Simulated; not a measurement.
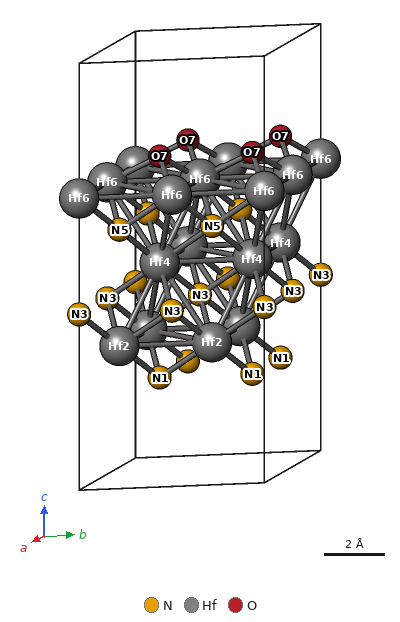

**Figure 1.** The structure (ball-and-stick view of the 2 × 2 repeat of the cell, with the vacuum cut short, seen slightly off an axis; atoms are numbered from 1 in the order of the input). An atom can appear more than once, as a periodic image.

## Run report: Hf3N3O, single-point calculation

- system: Hf3N3O (slab, 7 atoms in the cell)
- method: DFT, PBEsol, plane waves, PAW, no spin polarisation

The structure derives from an entry of the Crystallography Open Database. Figures and captions count atoms from 1; the log counts them from 0 in places.

## Input
```yaml
crystal:
  lattice:
    - [3.1830776024, 0.0, 0.0]
    - [-1.5915388012, 2.7566260659, 0.0]
    - [0.0, 0.0, 25.4974299479]
  atoms:
    - { symbol: "N", position: [0.3333333334, 0.6666666667, 0.3333669321] }
    - { symbol: Hf, position: [0.6666666666, 0.3333333333, 0.3843323037] }
    - { symbol: "N", position: [0.0, 0.0, 0.4352976751] }
    - { symbol: Hf, position: [0.3334258288, 0.6668516576, 0.4870770521] }
    - { symbol: "N", position: [0.6668196159, 0.3336392317, 0.5396812918] }
    - { symbol: Hf, position: [0.0002639714, 0.0005279428, 0.5903471108] }
    - { symbol: O, position: [0.3335937756, 0.6671875511, 0.6290132834] }
basis:
  ecutwfc: 420
kpoints:
  mp_grid: { grid: [9, 9, 1] }
hamiltonian:
  xc: pbesol
scf:
  occupations: { method: gaussian, width: 0.1 }
  mixing: { algorithm: anderson, beta: 0.3, ndim: 16 }
output:
  forces: true
  eigenvalues: true
efield:
  axis: 3
  dipole_correction: true
  ramp_width: 0.04
```

Run on 1 thread of AMD EPYC (Zen 5), 16 GiB of memory available, shared host.

Command:
```bash
dft run input.yaml --threads 1 --pin off --max-ram 3072MiB --backend cpu --events-out ev --progress --plain --runs-dir out
```

## The program's output
```
Engine: dft, x86_64-unknown-linux-gnu
Pseudopotentials: kind: paw
Pseudopotential: N, paw, valence charge 5, recommended cutoff 420 eV (normal), N.paw
Pseudopotential: Hf, paw, valence charge 26, recommended cutoff 420 eV (normal), Hf.paw
Pseudopotential: O, paw, valence charge 6, recommended cutoff 420 eV (normal), O.paw
Functional definition: PBEsol
  exchange = pbesol_x
  correlation = pbesol_c
Crystal: 7 atoms, lattice volume = 223.729 Å³
Basis set: ecut = 420 eV, 4405 PW (Γ), exchange–correlation on 48×48×360 points (8 copies of the dense FFT grid, shifted against one another)
Bands: 60, of which v1, the nominal top of the filled ones, is band 50 counted from 1 (49 counted from 0)
Symmetry: 2 space group operations
Space group: Cm (ITA 8), of the structure as read, at distance tolerance 6.1e-5 Å
k-points: 25 of 81 (time reversal used)
Non-local potential: N, projectors of the file, l = 0: 2, l = 1: 2, l = 2: 1
Non-local potential: Hf, projectors of the file, l = 0: 3, l = 1: 2, l = 2: 2, l = 3: 3
Non-local potential: O, projectors of the file, l = 0: 2, l = 1: 2, l = 2: 1
PAW form: soft (Blöchl's): semilocal exchange-correlation on the pseudo side does not see the compensation charge
PAW frozen core: N, regenerated for the run's functional, and the local potential with it (the file was generated under x = pbe(κ = 0.804, μ = 0.2195149727645171), c = pbe(β = 0.06672455060314922))
PAW frozen core: Hf, regenerated for the run's functional, and the local potential with it (the file was generated under x = pbe(κ = 0.804, μ = 0.2195149727645171), c = pbe(β = 0.06672455060314922))
PAW frozen core: O, regenerated for the run's functional, and the local potential with it (the file was generated under x = pbe(κ = 0.804, μ = 0.2195149727645171), c = pbe(β = 0.06672455060314922))
PAW one-centre angular grid: N, 110 points (default); XC on 64 Gauss nodes
PAW one-centre angular grid: Hf, 590 points (default); XC on 64 Gauss nodes
PAW one-centre angular grid: O, 110 points (default); XC on 64 Gauss nodes
Initial density: superposition of atomic densities (neutral atoms: chi_scale 0, normalization atom), corrected by the library's trained network
Initial wavefunctions: pseudopotential atomic-orbital guess
Functional: x = pbesol(κ = 0.804, μ = 0.12345679012345678), c = pbesol(β = 0.046)
SCF iter   1: F=—  HF=-48499.870535 eV  |F-HF|=—  |Δ(HF+E_count)|=         —  Δρ=1.02e-2  dr2=1.03e0  ethr=1.77e-3  p=0.154 e·Å  D=1.25e-1 V/Å  ΔV_dip=-3.18 eV  dr2_dipole=3.25e-1  V_vac-E_F(+/−)=5.23/8.40 eV  ⟨swp⟩=7.8  Hψ=6500  notcnv=0  defer=12
efield: sawtooth ramp at fractional position 0.9612 (placed from the atoms, in the widest stretch of the axis that holds none; the zero of the levels goes with the place), width 0.0400; the density the first Hamiltonian is built on has a dipole p = 0.154 e·Å; the dipole correction subtracts the counter field D = 1.25e-1 V/Å, which shifts the + side's vacuum level by -3.18 eV against the − side's; the planar-averaged density in the ramp window peaks in size at 1.6e-5 e/Å³
preconditioner: auto → LDOS  [metal: Δε(μ)=0.086 eV  Ē_g=17.518 eV  σ=0.100 eV  W_gap=0.39  n_scr=48 (ndim 16)  ℏωp=23.9 eV  f_vac=0.618  D(μ)=2.63/eV (n_scr^D=10)  β=0.3 kept]
SCF iter   2: F=—  HF=-48499.824118 eV  |F-HF|=—  |Δ(HF+E_count)|=   4.64e-2  Δρ=6.14e-3  dr2=4.71e-1  ethr=1.04e-3  p=0.160 e·Å  D=1.29e-1 V/Å  ΔV_dip=-3.30 eV  dr2_dipole=1.59e-1  V_vac-E_F(+/−)=5.08/8.38 eV  ⟨swp⟩=1.7  Hψ=1758  notcnv=0  defer=91  κ⁻¹=1.0e0(r=1)
SCF iter   3: F=—  HF=-48499.801291 eV  |F-HF|=—  |Δ(HF+E_count)|=   2.28e-2  Δρ=3.36e-3  dr2=3.09e-2  ethr=4.76e-4  p=0.175 e·Å  D=1.42e-1 V/Å  ΔV_dip=-3.61 eV  dr2_dipole=3.33e-3  V_vac-E_F(+/−)=4.67/8.29 eV  ⟨swp⟩=2.0  Hψ=1917  notcnv=0  defer=94  κ⁻¹=5.0e-4(r=2)
SCF iter   4: F=—  HF=-48499.799133 eV  |F-HF|=—  |Δ(HF+E_count)|=   2.16e-3  Δρ=1.03e-3  dr2=8.73e-3  ethr=3.12e-5  p=0.175 e·Å  D=1.41e-1 V/Å  ΔV_dip=-3.61 eV  dr2_dipole=2.81e-3  V_vac-E_F(+/−)=4.72/8.33 eV  ⟨swp⟩=2.1  Hψ=2273  notcnv=0  defer=108  κ⁻¹=5.6e-4(r=3)
SCF iter   5: F=—  HF=-48499.799072 eV  |F-HF|=—  |Δ(HF+E_count)|=   6.10e-5  Δρ=4.34e-4  dr2=4.81e-4  ethr=8.82e-6  p=0.178 e·Å  D=1.44e-1 V/Å  ΔV_dip=-3.68 eV  dr2_dipole=6.06e-8  V_vac-E_F(+/−)=4.65/8.33 eV  ⟨swp⟩=1.8  Hψ=1744  notcnv=0  defer=108  κ⁻¹=3.6e-5(r=4)
SCF iter   6: F=—  HF=-48499.799193 eV  |F-HF|=—  |Δ(HF+E_count)|=   1.21e-4  Δρ=3.61e-4  dr2=8.66e-4  ethr=4.85e-7  p=0.179 e·Å  D=1.45e-1 V/Å  ΔV_dip=-3.69 eV  dr2_dipole=2.40e-4  V_vac-E_F(+/−)=4.64/8.33 eV  ⟨swp⟩=2.8  Hψ=2621  notcnv=0  defer=108  κ⁻¹=6.7e-6(r=5)
SCF iter   7: F=—  HF=-48499.799263 eV  |F-HF|=—  |Δ(HF+E_count)|=   7.06e-5  Δρ=1.68e-4  dr2=1.77e-4  ethr=4.85e-7  p=0.179 e·Å  D=1.44e-1 V/Å  ΔV_dip=-3.68 eV  dr2_dipole=4.59e-5  V_vac-E_F(+/−)=4.66/8.34 eV  ⟨swp⟩=2.0  Hψ=2201  notcnv=0  defer=108  κ⁻¹=1.6e-6(r=6)
SCF iter   8: F=—  HF=-48499.799253 eV  |F-HF|=—  |Δ(HF+E_count)|=   1.01e-5  Δρ=6.11e-5  dr2=8.11e-6  ethr=1.78e-7  p=0.179 e·Å  D=1.45e-1 V/Å  ΔV_dip=-3.69 eV  dr2_dipole=5.24e-8  V_vac-E_F(+/−)=4.65/8.35 eV  ⟨swp⟩=2.0  Hψ=2181  notcnv=0  defer=108  κ⁻¹=3.4e-7(r=7)
SCF iter   9: F=—  HF=-48499.799118 eV  |F-HF|=—  |Δ(HF+E_count)|=   1.36e-4  Δρ=3.81e-5  dr2=3.29e-6  ethr=8.19e-9  p=0.179 e·Å  D=1.45e-1 V/Å  ΔV_dip=-3.70 eV  dr2_dipole=5.51e-9  V_vac-E_F(+/−)=4.65/8.35 eV  ⟨swp⟩=2.9  Hψ=2677  notcnv=0  defer=108  κ⁻¹=6.7e-8(r=8)
SCF iter  10: F=—  HF=-48499.799120 eV  |F-HF|=—  |Δ(HF+E_count)|=   2.14e-6  Δρ=2.18e-5  dr2=2.35e-6  ethr=3.32e-9  p=0.179 e·Å  D=1.45e-1 V/Å  ΔV_dip=-3.70 eV  dr2_dipole=5.95e-7  V_vac-E_F(+/−)=4.65/8.35 eV  ⟨swp⟩=3.0  Hψ=2398  notcnv=0  defer=108  κ⁻¹=6.9e-9(r=9)
SCF iter  11: F=—  HF=-48499.799120 eV  |F-HF|=—  |Δ(HF+E_count)|=   2.03e-7  Δρ=1.22e-5  dr2=6.59e-7  ethr=2.38e-9  p=0.179 e·Å  D=1.45e-1 V/Å  ΔV_dip=-3.70 eV  dr2_dipole=1.46e-7  V_vac-E_F(+/−)=4.65/8.35 eV  ⟨swp⟩=2.0  Hψ=1647  notcnv=0  defer=108  κ⁻¹=6.3e-9(r=10)
SCF iter  12: F=-48499.799121 eV  HF=-48499.799120 eV  |F-HF|=3.85e-7  |Δ(HF+E_count)|=   1.93e-7  Δρ=4.99e-6  dr2=9.42e-8  ethr=1.01e-10  p=0.179 e·Å  D=1.45e-1 V/Å  ΔV_dip=-3.70 eV  dr2_dipole=1.79e-8  V_vac-E_F(+/−)=4.65/8.35 eV  ⟨swp⟩=15.0  Hψ=9557  notcnv=0
SCF 1 converged in 12 iterations: F = -48499.799121 eV  dr2 = 9.42e-8
  greatest PAW one-centre occupation: 0.998 electrons in one spin orbital (limit 2), on the Hf atom at site 5 (counted from 0), in its partial waves of l = 3
```

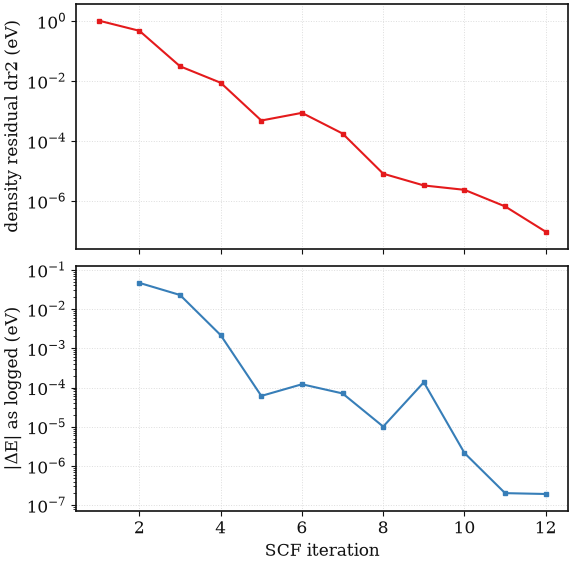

**Figure 2.** Convergence of the self-consistent field: density residual dr2 and size of the energy change against the SCF iteration. The residual falls almost steadily, with no more than small rises.

```
SCF converged after 12 iterations
Stability not checked: this state was not tested for a lower state beside it, because the mixer in use, unlike msr1, does not test its closes by its own steps (another_mixer; see scf.mixing.algorithm and scf.lower_state_search)
Free energy (F): -48499.799121 eV
Harris-Foulkes:  -48499.799120 eV  (|F-HF|=3.85e-7)
Internal energy: -48499.779252 eV  (E = F + TS)
E sigma→0 (E₀):  -48499.789186 eV
Entropy (-TS):   -0.019868 eV (-2.838 meV/atom)
Fermi energy:    3.058905 eV
Dipole field:    D = 0.144953 V/Å  (p = 0.179220 e·Å, saw-weighted, corrected)
Work function:   Φ+ = 4.6535 eV   Φ− = 8.3494 eV
Levels:          The Fermi level and band energies are counted from a zero that moves with the ramp; work functions are not
--- Per-component energies (eV) ---
  E_band       = -1361.254885
  E_kinetic    = 1833.136794
  E_local      = -213978.041316  (includes V_loc(G=0)·N_el)
  E_nonlocal   = -3528.036704
  E_hartree    = 105633.327664
  E_xc         = -1145.163473
  E_vxc        = -1120.499948  (∫ρ·V_xc dr)
  E_paw        = -20940.336095  (= ΣΔE_a)
  E_vpaw       = 4168.109357  (= ΣTr[D̂ρ^β])
  E_aug_tail   = 0.002719  (compensation charges beyond the density's cutoff)
  E_efield     = 0.012989  (sawtooth field / dipole correction)
  E_vefield    = -2.500763  (∫n·V_field dr)
  E_ewald      = 83621.445309
  E_core_change = 3.872859  (= ΣΔE_core)
  E_smearing   = -0.019868  (= −TS)
  E_closure    = 0.000000  (closes the sum)
  Σ components = -48499.799121   (vs F -48499.799121, Δ=0.00e0)
--- Forces (eV/Å), atoms counted from 1 ---
  atom   1  N      0.00000000     0.00033745     4.98817386
  atom   2  Hf     0.00000000    -0.00017310    -6.54905267
  atom   3  N      0.00000000     0.00375843     1.55769602
  atom   4  Hf     0.00000000    -0.00107592     0.00837712
  atom   5  N      0.00000000     0.00127186     0.00547058
  atom   6  Hf     0.00000000    -0.00204748    -0.00819829
  atom   7  O      0.00000000    -0.00207128    -0.00238341
  max |Σ_I F_I| component: 8.32e-5 eV/Å
--- Band table (eV; the first three rows and the last of 25) ---
  k-point 0: bands = ["-59.9248", "-59.4186", "-57.9143", "-28.9535", "-28.4013", "-28.4012", "-28.2814", "-27.8942", "-27.8940", "-26.7611", "-26.3491", "-26.3491", "-16.7920", "-13.4709", "-12.2201", "-9.8123", "-9.8123", "-9.8011", "-9.7509", "-9.7509", "-9.7165", "-9.7061", "-9.3641", "-9.3512", "-9.3512", "-9.3252", "-9.2973", "-9.2973", "-9.2740", "-8.8813", "-7.8545", "-7.8474", "-7.8474", "-7.8053", "-7.8053", "-7.7620", "-7.7081", "-4.7565", "-3.3898", "-3.3892", "-2.8176", "-1.7403", "-1.7397", "-0.8824", "-0.2816", "-0.2814", "1.9092", "2.9756", "2.9758", "3.5896", "3.6770", "3.6775", "5.1566", "5.2859", "5.2876", "5.8263", "6.8337", "6.8353", "6.9852", "7.2466"]
  k-point 1: bands = ["-59.9195", "-59.4136", "-57.9093", "-28.9246", "-28.5236", "-28.4223", "-28.2569", "-27.9834", "-27.9128", "-26.7445", "-26.4385", "-26.3678", "-16.6829", "-13.3439", "-12.2275", "-9.8083", "-9.8062", "-9.7959", "-9.7577", "-9.7519", "-9.7175", "-9.7160", "-9.3560", "-9.3481", "-9.3463", "-9.3161", "-9.3026", "-9.2985", "-9.2827", "-8.8495", "-7.8509", "-7.8432", "-7.8427", "-7.8116", "-7.8064", "-7.7706", "-7.7028", "-4.6187", "-3.4398", "-3.2614", "-2.6694", "-2.0286", "-1.7075", "-0.9723", "-0.6452", "-0.4931", "1.6625", "2.7128", "2.9016", "3.3292", "4.0123", "4.0689", "5.0012", "5.4965", "5.5270", "6.3235", "6.7819", "7.0999", "7.1689", "7.3650"]
  k-point 2: bands = ["-59.9059", "-59.4011", "-57.8968", "-28.8570", "-28.7904", "-28.4755", "-28.2478", "-28.1729", "-27.9598", "-26.7067", "-26.6548", "-26.4150", "-16.4603", "-13.0480", "-12.2137", "-9.7935", "-9.7911", "-9.7825", "-9.7718", "-9.7562", "-9.7373", "-9.7229", "-9.3400", "-9.3341", "-9.3334", "-9.3156", "-9.3078", "-9.3013", "-9.2970", "-8.7316", "-7.8406", "-7.8311", "-7.8301", "-7.8228", "-7.8099", "-7.7896", "-7.6928", "-4.3213", "-3.3985", "-2.9904", "-2.9058", "-2.2365", "-1.7602", "-1.7087", "-0.8195", "-0.7594", "1.2741", "2.1022", "2.9009", "2.9588", "4.3976", "4.8255", "4.9447", "6.2131", "6.2731", "6.6593", "7.0653", "7.3701", "7.6845", "7.8609"]
  k-point 24: bands = ["-59.8835", "-59.3804", "-57.8762", "-29.0926", "-28.7582", "-28.6762", "-28.4262", "-28.1730", "-28.1273", "-26.9032", "-26.6433", "-26.5874", "-16.2110", "-12.6792", "-12.0440", "-9.7908", "-9.7819", "-9.7707", "-9.7668", "-9.7542", "-9.7428", "-9.7235", "-9.3411", "-9.3269", "-9.3235", "-9.3094", "-9.2994", "-9.2960", "-9.2837", "-8.4722", "-7.8387", "-7.8266", "-7.8242", "-7.8206", "-7.7993", "-7.7909", "-7.6453", "-4.1390", "-3.6911", "-3.0403", "-2.6628", "-2.5636", "-2.0298", "-1.8379", "-1.4302", "-1.2822", "1.0266", "2.2001", "2.7051", "3.5109", "3.6443", "5.2735", "5.7600", "6.8108", "7.3123", "7.4077", "7.7737", "8.1351", "8.7631", "9.3689"]
```

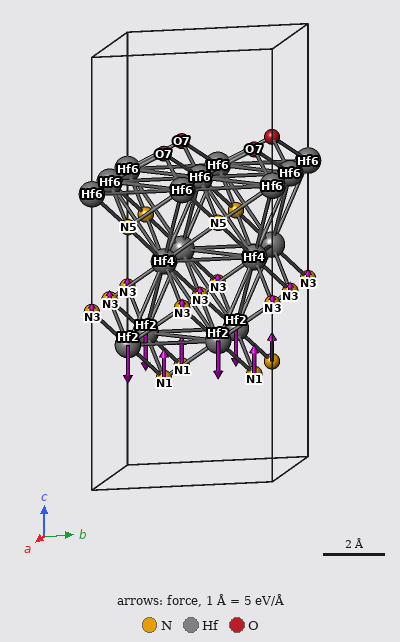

**Figure 3.** Forces on the atoms as pink arrows (ball-and-stick view of the 2 × 2 repeat of the cell, with the vacuum cut short, seen slightly off an axis; atoms are numbered from 1 in the order of the input); the smallest are left out. The largest act on Hf2 (6.55 eV/Å); N1 (4.99 eV/Å). The geometry is not a stationary point of this energy.

## Key numbers

```tsv
quantity	value
outcome	converged
electrons treated	99
free energy	−48499.7991 eV
Fermi energy	3.059 eV
gap on the k-point mesh	none (metallic)
largest force (length of the vector)	6.549 eV/Å
wall time	13 s
peak memory	0.62 GiB
```

## Remarks

Settings chosen away from the usual ones: scf.mixing.algorithm set to anderson; scf.mixing.beta set to 0.3; scf.mixing.ndim set to 16. Spin–orbit coupling is left out, which matters for Hf. The cell holds an odd number of electrons but the run has no spin polarisation, so a band is left half filled.
